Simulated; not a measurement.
# B on CuO (001), part 4 of 4

The task, for CuO: prepare the clean (001) slab, then compare the adsorption sites of B.

DFT PBE, scalar-relativistic, plane waves, PAW. The steps go on from the part before.

## 6. Changed: basis.precision f64, hubbard.sites [{species: Cu, l: d, u_eff: 1.0}], hubbard.double_counting amf, eigensolver.kind davidson

Contents of input.yaml:

```yaml
crystal:
  lattice:
    - [2.9486966771, 0.0, 0.0]
    - [0.0129800001, 2.9486681083, 0.0]
    - [0.0, 0.0, 28.0148310884]
  atoms:
    - { symbol: O, position: [0.5057974922, 0.5057743909, 0.3034107175] }
    - { symbol: Cu, position: [0.0057978926, 0.5057978926, 0.3493804043] }
    - { symbol: O, position: [0.505798293, 0.5058213943, 0.3953500912] }
    - { symbol: Cu, position: [0.5058217947, 0.0058217947, 0.4413197781] }
    - { symbol: O, position: [0.5058418179, 0.50582252, 0.4871285649] }
    - { symbol: Cu, position: [0.0058418024, 0.5058294016, 0.5326346682] }
    - { symbol: O, position: [0.5058418763, 0.5058346886, 0.5781210359] }
    - { symbol: Cu, position: [0.5058548697, 0.0058353626, 0.6359787131] }
    - { symbol: B, position: [1.0058554307, 0.50583558, 0.6441206167] }
basis:
  ecutwfc: 420
  precision: f64
kpoints:
  mp_grid: { grid: [10, 10, 1] }
hamiltonian:
  xc: pbe
  hubbard: { sites: [{ species: Cu, l: d, u_eff: 1.0 }], double_counting: amf }
scf:
  occupations: { method: gaussian, width: 0.1 }
  eigensolver: { kind: davidson }
output:
  forces: true
  eigenvalues: true
efield:
  axis: 3
  dipole_correction: true
  ramp_width: 0.04
```

Command:

```console
> dft run input.yaml --threads 2 --pin off --max-ram 5120MiB --backend cpu --events-out ev --progress --plain --runs-dir out
```

Standard output:

```text
Warning: RAYON_NUM_THREADS=2 ignored (pool sized by the plan → 2); use --threads N
O: projections on atomic orbitals take those of the free atom [He] 2s2 2p4, of charge +0.00 (hamiltonian.pseudopotentials.projection_atoms); the dataset's partial waves leave at most 1.9e-8 of an orbital's norm unspanned inside its sphere
Cu: projections on atomic orbitals take those of the free atom [Ne] 3s2 3p6 3d10 4s1, of charge +0.00 (hamiltonian.pseudopotentials.projection_atoms); the dataset's partial waves leave at most 2.0e-6 of an orbital's norm unspanned inside its sphere
B: projections on atomic orbitals take those of the free atom [He] 2s2 2p1, of charge +0.00 (hamiltonian.pseudopotentials.projection_atoms); the dataset's partial waves leave at most 3.0e-9 of an orbital's norm unspanned inside its sphere
Engine: dft, aarch64-unknown-linux-gnu
Pseudopotentials: kind: paw
Pseudopotential: O, paw, valence charge 6, recommended cutoff 420 eV (normal), O.paw
Pseudopotential: Cu, paw, valence charge 19, recommended cutoff 420 eV (normal), Cu.paw
Pseudopotential: B, paw, valence charge 3, recommended cutoff 420 eV (normal), B.paw
Functional definition: PBE
  parameter kappa = 0.804
  parameter beta = 0.06672455060314922
  exchange = pbe_x(kappa = kappa, mu = beta*pi^2/3)
  correlation = pbe_c(beta = beta)
davidson cushion auto → off  (block headroom 10 ≥ Hubbard manifold empty extent 0; pin scf.eigensolver.cushion to override)
Crystal: 9 atoms, lattice volume = 243.581 Å³
Basis set: ecut = 420 eV, 4625 PW (Γ), exchange–correlation on 40×40×384 points (8 copies of the dense FFT grid, shifted against one another)
Bands: 62, of which v1, the nominal top of the filled ones, is band 52 counted from 1 (51 counted from 0)
Symmetry: 1 space group operations
Space group: P1 (ITA 1), of the structure as read, at distance tolerance 6.2e-5 Å
k-points: 52 of 100 (time reversal used)
Non-local potential: O, projectors of the file, l = 0: 2, l = 1: 2, l = 2: 1
Non-local potential: Cu, projectors of the file, l = 0: 3, l = 1: 2, l = 2: 3, l = 3: 1
Non-local potential: B, projectors of the file, l = 0: 2, l = 1: 2, l = 2: 1
PAW form: soft (Blöchl's): semilocal exchange-correlation on the pseudo side does not see the compensation charge
PAW one-centre angular grid: O, 110 points (default); XC on 64 Gauss nodes
PAW one-centre angular grid: Cu, 590 points (default); XC on 64 Gauss nodes
PAW one-centre angular grid: B, 110 points (default); XC on 64 Gauss nodes
Initial density: superposition of atomic densities (neutral atoms: chi_scale 0, normalization atom)
Initial wavefunctions: pseudopotential atomic-orbital guess
Functional: x = pbe(κ = 0.804, μ = 0.2195149727645171), c = pbe(β = 0.06672455060314922)
SCF iter   1: F=—  HF=-28934.265039 eV  |F-HF|=—  |Δ(HF+E_count)|=         —  Δρ=2.49e-1  dr2=1.53e2  ethr=1.00e-1  p=0.000 e·Å  D=3.15e-6 V/Å  ΔV_dip=-0.00 eV  dr2_dipole=2.02e0  V_vac-E_F(+/−)=4.29/4.29 eV  ⟨swp⟩=9.3  Hψ=8508  notcnv=0
efield: sawtooth ramp at fractional position 0.9538 (placed from the atoms, in the widest stretch of the axis that holds none; the zero of the levels goes with the place), width 0.0400; the density the first Hamiltonian is built on has a dipole p = 0.000 e·Å; the dipole correction subtracts the counter field D = 3.15e-6 V/Å, which shifts the + side's vacuum level by -0.00 eV against the − side's; the planar-averaged density in the ramp window peaks in size at 6.4e-6 e/Å³
preconditioner: auto → LDOS  [metal: Δε(μ)=0.003 eV  Ē_g=9.252 eV  σ=0.100 eV  W_gap=0.02  n_scr=56 (ndim 8)  ℏωp=20.0 eV  f_vac=0.566  D(μ)=8.58/eV (n_scr^D=74)  β→1.0]
SCF iter   2: F=—  HF=-28969.019933 eV  |F-HF|=—  |Δ(HF+E_count)|=    3.48e1  Δρ=3.81e-1  dr2=5.19e2  ethr=1.00e-1  p=0.179 e·Å  D=1.33e-1 V/Å  ΔV_dip=-3.72 eV  dr2_dipole=1.44e2  V_vac-E_F(+/−)=5.55/9.27 eV  ⟨swp⟩=4.9  Hψ=10076  notcnv=0  defer=12  recentre
SCF iter   3: F=—  HF=-28918.680028 eV  |F-HF|=—  |Δ(HF+E_count)|=    5.03e1  Δρ=7.75e-2  dr2=3.74e1  ethr=1.00e-1  p=0.025 e·Å  D=1.84e-2 V/Å  ΔV_dip=-0.51 eV  dr2_dipole=1.53e1  V_vac-E_F(+/−)=6.83/7.35 eV  ⟨swp⟩=4.3  Hψ=8650  notcnv=0  defer=10
SCF iter   4: F=—  HF=-28918.998734 eV  |F-HF|=—  |Δ(HF+E_count)|=   3.19e-1  Δρ=1.25e-1  dr2=6.71e1  ethr=3.63e-2  p=0.062 e·Å  D=4.60e-2 V/Å  ΔV_dip=-1.29 eV  dr2_dipole=8.95e0  V_vac-E_F(+/−)=5.79/7.08 eV  ⟨swp⟩=3.4  Hψ=6658  notcnv=0  defer=13
SCF iter   5: F=—  HF=-28916.906216 eV  |F-HF|=—  |Δ(HF+E_count)|=    2.09e0  Δρ=4.50e-2  dr2=6.24e0  ethr=3.63e-2  p=0.079 e·Å  D=5.88e-2 V/Å  ΔV_dip=-1.65 eV  dr2_dipole=1.48e0  V_vac-E_F(+/−)=6.04/7.69 eV  ⟨swp⟩=2.2  Hψ=6458  notcnv=0  defer=5
SCF iter   6: F=—  HF=-28916.774948 eV  |F-HF|=—  |Δ(HF+E_count)|=   1.31e-1  Δρ=4.63e-2  dr2=8.14e0  ethr=6.06e-3  p=0.117 e·Å  D=8.67e-2 V/Å  ΔV_dip=-2.43 eV  dr2_dipole=2.71e0  V_vac-E_F(+/−)=5.65/8.08 eV  ⟨swp⟩=4.2  Hψ=6812  notcnv=0  defer=21
SCF iter   7: F=—  HF=-28916.561954 eV  |F-HF|=—  |Δ(HF+E_count)|=   2.13e-1  Δρ=2.98e-2  dr2=2.95e0  ethr=6.06e-3  p=0.131 e·Å  D=9.73e-2 V/Å  ΔV_dip=-2.73 eV  dr2_dipole=3.46e-1  V_vac-E_F(+/−)=5.39/8.11 eV  ⟨swp⟩=2.5  Hψ=6475  notcnv=0  defer=10
SCF iter   8: F=—  HF=-28917.019993 eV  |F-HF|=—  |Δ(HF+E_count)|=   4.58e-1  Δρ=3.26e-2  dr2=4.81e0  ethr=2.86e-3  p=0.117 e·Å  D=8.70e-2 V/Å  ΔV_dip=-2.44 eV  dr2_dipole=1.34e0  V_vac-E_F(+/−)=5.51/7.95 eV  ⟨swp⟩=3.4  Hψ=6672  notcnv=0  defer=15
SCF iter   9: F=—  HF=-28916.985634 eV  |F-HF|=—  |Δ(HF+E_count)|=   3.44e-2  Δρ=2.83e-2  dr2=1.03e1  ethr=2.86e-3  p=0.126 e·Å  D=9.34e-2 V/Å  ΔV_dip=-2.62 eV  dr2_dipole=4.46e0  V_vac-E_F(+/−)=5.37/7.99 eV  ⟨swp⟩=2.5  Hψ=6480  notcnv=0  defer=3  recentre
SCF iter  10: F=—  HF=-28916.890086 eV  |F-HF|=—  |Δ(HF+E_count)|=   9.55e-2  Δρ=2.15e-2  dr2=4.56e0  ethr=2.86e-3  p=0.138 e·Å  D=1.02e-1 V/Å  ΔV_dip=-2.87 eV  dr2_dipole=1.65e0  V_vac-E_F(+/−)=5.17/8.04 eV  ⟨swp⟩=2.4  Hψ=6463  notcnv=0  defer=16
[... 13 lines left out ...]
SCF iter  24: F=—  HF=-28916.791931 eV  |F-HF|=—  |Δ(HF+E_count)|=   4.24e-5  Δρ=2.10e-4  dr2=2.54e-4  ethr=2.00e-7  p=0.174 e·Å  D=1.29e-1 V/Å  ΔV_dip=-3.61 eV  dr2_dipole=1.43e-5  V_vac-E_F(+/−)=4.83/8.44 eV  ⟨swp⟩=2.7  Hψ=6030  notcnv=0  defer=41
SCF iter  25: F=—  HF=-28916.791959 eV  |F-HF|=—  |Δ(HF+E_count)|=   2.79e-5  Δρ=9.05e-5  dr2=4.91e-5  ethr=2.00e-7  p=0.174 e·Å  D=1.29e-1 V/Å  ΔV_dip=-3.61 eV  dr2_dipole=1.91e-6  V_vac-E_F(+/−)=4.83/8.44 eV  ⟨swp⟩=2.8  Hψ=6080  notcnv=0  defer=43
iter 26 solved again at ethr=4.69e-9 eV; its pass at ethr=4.76e-8 eV (dr2=4.83e-6 eV) is discarded
SCF iter  26: F=—  HF=-28916.791961 eV  |F-HF|=—  |Δ(HF+E_count)|=   1.37e-6  Δρ=4.05e-5  dr2=4.77e-6  ethr=4.69e-9  p=0.174 e·Å  D=1.29e-1 V/Å  ΔV_dip=-3.61 eV  dr2_dipole=2.79e-7  V_vac-E_F(+/−)=4.83/8.44 eV  ⟨swp⟩=2.4  Hψ=12024  notcnv=0  defer=23
SCF iter  27: F=—  HF=-28916.791962 eV  |F-HF|=—  |Δ(HF+E_count)|=   1.82e-6  Δρ=3.07e-5  dr2=3.13e-6  ethr=4.63e-9  p=0.174 e·Å  D=1.29e-1 V/Å  ΔV_dip=-3.61 eV  dr2_dipole=1.68e-7  V_vac-E_F(+/−)=4.83/8.44 eV  ⟨swp⟩=2.4  Hψ=5980  notcnv=0  defer=20
SCF iter  28: F=—  HF=-28916.791965 eV  |F-HF|=—  |Δ(HF+E_count)|=   2.84e-6  Δρ=1.79e-5  dr2=1.06e-6  ethr=3.04e-9  p=0.174 e·Å  D=1.29e-1 V/Å  ΔV_dip=-3.61 eV  dr2_dipole=3.23e-7  V_vac-E_F(+/−)=4.83/8.44 eV  ⟨swp⟩=2.4  Hψ=5982  notcnv=0  defer=20
SCF iter  29: F=—  HF=-28916.791966 eV  |F-HF|=—  |Δ(HF+E_count)|=   4.37e-7  Δρ=1.45e-5  dr2=2.68e-7  ethr=1.03e-9  p=0.174 e·Å  D=1.29e-1 V/Å  ΔV_dip=-3.61 eV  dr2_dipole=4.69e-9  V_vac-E_F(+/−)=4.83/8.44 eV  ⟨swp⟩=2.4  Hψ=5991  notcnv=0  defer=18
SCF iter  30: F=—  HF=-28916.791966 eV  |F-HF|=—  |Δ(HF+E_count)|=   3.42e-7  Δρ=1.42e-5  dr2=4.22e-7  ethr=2.60e-10  p=0.174 e·Å  D=1.29e-1 V/Å  ΔV_dip=-3.61 eV  dr2_dipole=2.81e-8  V_vac-E_F(+/−)=4.83/8.44 eV  ⟨swp⟩=3.2  Hψ=6273  notcnv=0  defer=9
SCF iter  31: F=—  HF=-28916.791967 eV  |F-HF|=—  |Δ(HF+E_count)|=   6.53e-7  Δρ=1.21e-5  dr2=2.77e-7  ethr=2.60e-10  p=0.174 e·Å  D=1.29e-1 V/Å  ΔV_dip=-3.61 eV  dr2_dipole=1.22e-8  V_vac-E_F(+/−)=4.83/8.44 eV  ⟨swp⟩=2.2  Hψ=5954  notcnv=0  defer=7
SCF iter  32: F=-28916.791968 eV  HF=-28916.791967 eV  |F-HF|=9.97e-7  |Δ(HF+E_count)|=   3.73e-7  Δρ=7.65e-6  dr2=9.39e-8  ethr=2.60e-10  p=0.174 e·Å  D=1.29e-1 V/Å  ΔV_dip=-3.61 eV  dr2_dipole=1.85e-9  V_vac-E_F(+/−)=4.83/8.44 eV  ⟨swp⟩=2.1  Hψ=5957  notcnv=0  defer=7
the search or the solves at the SCF's close seem to have found levels that the self-consistency loop had missed (the run counts 1). By its estimate they hold under 1e-12 electrons; where the run keeps them, the occupations were computed again with them
SCF 1 converged in 32 iterations: F = -28916.791968 eV  dr2 = 9.39e-8
  Residual-converged pass: ⟨swp⟩=3.0  Hψ=7132  notcnv=0  max |occ|·‖R‖ = 6.6e-6 eV (tolerance 6.7e-6 eV)  dr2=9.49e-8  dr2_onsite=6.25e-9  max |Δocc| = 1.1e-9
SCF converged after 32 iterations
Free energy (F): -28916.791968 eV
Harris-Foulkes:  -28916.791967 eV  (|F-HF|=9.97e-7)
Internal energy: -28916.765691 eV  (E = F + TS)
E sigma→0 (E₀):  -28916.778830 eV
Entropy (-TS):   -0.026277 eV (-2.920 meV/atom)
Fermi energy:    0.103894 eV
Dipole field:    D = 0.128901 V/Å  (p = 0.173516 e·Å, saw-weighted, corrected)
Work function:   Φ+ = 4.8327 eV   Φ− = 8.4439 eV
Levels:          The Fermi level and band energies are counted from a zero that moves with the ramp; work functions are not
--- Per-component energies (eV) ---
  E_band       = -2943.194163
  E_kinetic    = 1914.777713
  E_local      = -217884.366090  (includes V_loc(G=0)·N_el)
  E_nonlocal   = 1751.925379
  E_hartree    = 107028.441521
  E_xc         = -675.088380
  E_vxc        = -863.028865  (∫ρ·V_xc dr)
  E_hubbard    = -0.155453  (on-site DFT+U / exact-exchange correction)
  E_vhub       = -0.310908  (the Hubbard potential's part of the band-sum identity)
  E_paw        = -7341.724378  (= ΣΔE_a)
  E_vpaw       = -1915.664215  (= ΣTr[D̂ρ^β])
  E_aug_tail   = 0.010849  (compensation charges beyond the density's cutoff)
  E_efield     = 0.011183  (sawtooth field / dipole correction)
  E_vefield    = -3.392025  (∫n·V_field dr)
  E_ewald      = 86289.401966
  E_smearing   = -0.026277  (= −TS)
  E_closure    = -0.000000  (closes the sum)
  Σ components = -28916.791968   (vs F -28916.791968, Δ=0.00e0)
DFT+U double counting: amf (around mean field; hamiltonian.hubbard.double_counting)
--- Forces (eV/Å), atoms counted from 1 ---
  atom   1  O      0.00001135     0.00008068     2.24043308
  atom   2  Cu     0.00001035    -0.00001871    -1.93479553
  atom   3  O      0.00003239    -0.00006730    -0.28541282
  atom   4  Cu    -0.00003403     0.00000675    -0.02646794
  atom   5  O     -0.00000859     0.00000561     0.00484717
  atom   6  Cu     0.00001305    -0.00000688     0.02343094
  atom   7  O     -0.00005609     0.00000230    -0.07422771
  atom   8  Cu     0.00001639    -0.00000090     0.02611855
  atom   9  B      0.00003060    -0.00000113     0.02595591
  max |Σ_I F_I| component: 1.18e-4 eV/Å
--- Band table (eV; the first three rows and the last of 52) ---
  k-point 0: bands = ["-113.2358", "-112.9893", "-112.6692", "-112.6409", "-70.7516", "-70.7405", "-70.5808", "-70.5423", "-70.2665", "-70.1790", "-70.1704", "-70.1439", "-70.1230", "-69.8651", "-69.8137", "-69.7052", "-19.5134", "-18.9559", "-18.3634", "-16.7382", "-9.5990", "-7.2925", "-5.7088", "-5.2696", "-5.2103", "-5.0763", "-4.4210", "-3.8248", "-3.7778", "-3.6050", "-3.5274", "-3.3745", "-3.3067", "-3.1973", "-3.1832", "-3.0162", "-2.8734", "-2.6226", "-2.6087", "-2.5766", "-2.4379", "-2.3295", "-2.3153", "-2.2402", "-2.2326", "-2.0291", "-1.6488", "-1.4270", "-1.0360", "-0.0449", "0.4360", "0.6319", "0.7084", "0.9630", "2.4956", "2.6230", "2.7353", "3.9997", "4.6795", "5.7713", "6.1378", "7.2365"]
  k-point 1: bands = ["-113.2358", "-112.9893", "-112.6691", "-112.6409", "-70.7519", "-70.7411", "-70.5807", "-70.5422", "-70.2664", "-70.1801", "-70.1703", "-70.1438", "-70.1229", "-69.8660", "-69.8136", "-69.7060", "-19.4638", "-18.9294", "-18.3318", "-16.7106", "-9.4638", "-7.2100", "-5.8320", "-5.2161", "-5.1990", "-5.0684", "-4.4126", "-4.2176", "-3.9104", "-3.7681", "-3.6007", "-3.3561", "-3.3176", "-3.1119", "-3.0277", "-2.9237", "-2.8606", "-2.8078", "-2.7040", "-2.4592", "-2.4096", "-2.2839", "-2.2735", "-2.2530", "-2.1896", "-1.9576", "-1.6613", "-1.4082", "-1.1950", "-0.2271", "0.4219", "0.4869", "0.9188", "0.9699", "2.1416", "2.7392", "2.9632", "4.2001", "4.8518", "5.8831", "6.2117", "7.4826"]
  k-point 2: bands = ["-113.2357", "-112.9892", "-112.6690", "-112.6408", "-70.7528", "-70.7425", "-70.5806", "-70.5420", "-70.2662", "-70.1828", "-70.1702", "-70.1436", "-70.1226", "-69.8681", "-69.8135", "-69.7083", "-19.3303", "-18.8601", "-18.2465", "-16.6372", "-9.0690", "-6.9878", "-6.0160", "-5.2071", "-5.1824", "-5.1025", "-5.0389", "-4.4821", "-4.1959", "-3.8742", "-3.8431", "-3.3295", "-3.2985", "-3.0568", "-3.0109", "-2.8559", "-2.8524", "-2.7943", "-2.7515", "-2.5134", "-2.4347", "-2.3350", "-2.1070", "-2.0233", "-1.9947", "-1.8366", "-1.6934", "-1.6279", "-1.2570", "-0.5937", "0.0544", "0.5903", "0.8730", "0.9883", "1.5663", "3.3589", "3.6068", "4.5964", "5.3353", "5.9095", "6.5920", "8.1509"]
  k-point 51: bands = ["-113.2348", "-112.9884", "-112.6682", "-112.6399", "-70.7608", "-70.7498", "-70.5907", "-70.5404", "-70.2649", "-70.1894", "-70.1807", "-70.1418", "-70.1211", "-69.8730", "-69.8220", "-69.7133", "-18.5289", "-18.2823", "-17.7344", "-16.1701", "-7.2056", "-6.2557", "-6.2135", "-5.5878", "-5.4282", "-5.3578", "-5.3399", "-5.0949", "-4.3943", "-4.2501", "-3.5249", "-3.5011", "-3.3834", "-3.1376", "-3.1278", "-2.8971", "-2.8775", "-2.8404", "-2.6382", "-2.5904", "-2.5855", "-2.3595", "-2.3541", "-2.2628", "-2.1230", "-1.7304", "-1.2928", "-1.2725", "-1.2558", "-1.1931", "-0.7451", "-0.4725", "0.6220", "0.6585", "1.3299", "2.8224", "3.3499", "4.3534", "4.4642", "6.2884", "10.0453", "10.0852"]
Occupation matrices written to <dir>
```

It took 2.8 min on 2 threads of Arm Neoverse V1, shared host; peak memory 1.1 GiB.

```tsv
run	ending	energy change	gap (eV)	force (eV/Å)	cycles	time
step 5	converged	0	0.00	2.21	-	7 min
variant	converged	-16.7 meV/atom (Hubbard term changed: no physical gain or loss)	0.00	2.24	32	2.8 min
```

Changing the arithmetic precision, Hubbard U, double counting of the Hubbard term and solver moves the energy by -16.7 meV/atom, and the largest force goes from 2.21 to 2.24 eV/Å. The U term adds an energy of its own, so the shift says nothing about which run is better.

## 7. B: energies by site

The adsorption energy counts from the clean slab and the free B (-149.667 eV, from a separate run in a box, with its spin free); negative means bound. Places are fractions of a and b; there is one adsorbate per 8.7 Å². Heights count from the highest slab atom, and bonded means within 1.25 times the sum of covalent radii.

```tsv
start	ends at	E_ads (eV)	height (Å)	shortest contact (Å)	Δφ, top (eV)	Δ dipole (e·Å)
top (Cu) at (0.51, 0.01)	(0.51, 0.01), 1 bonded	-3.13	1.86	B–Cu 1.86	+1.14	-0.054
hollow (nearest Cu) at (0.01, 0.51)	(0.01, 0.51), 4 bonded	-4.56	0.23	B–Cu 2.09	+0.33	-0.018
```

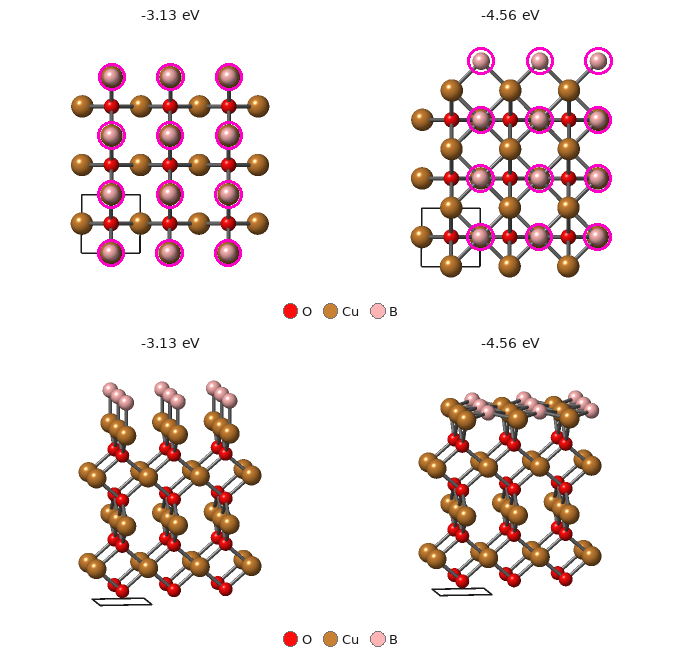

The relaxed ends in the table's order, from above (the anchoring atom ringed) and from the side. 3×3 surface cells are drawn (two deep in side views), with atoms on the cell's edges repeated; the outline under the slab is one cell, and the vacuum is left out.

## 8. Summary of results

The summary covers parts 1 to 4.

```
                   quantity                                                                      value
  clean slab: work function                                  4.50 eV (top face), 8.48 eV (bottom face)
clean slab: dipole along +c                                                         0.191 e·Å per cell
              B: lowest end  E_ads -4.56 eV, from the hollow (nearest Cu) start, 4 bonded, 0.23 Å high
```

**Reading.** The strongest binding of B is 4.56 eV, a strong chemical bond when counted from the free atom, not from the element's molecule or solid; the ends span 1.43 eV. It raises the work function by 0.33 eV, as a dipole layer with its negative end outwards does. The slab runs have no spin polarisation, while the free adsorbate has its spin; a moment that survived on the surface would lower E_ads. A start on a symmetric site keeps its symmetry, so an end may be a saddle point and not a minimum. Spin polarisation is off in the runs that give these values; a magnetic solution could lie lower.
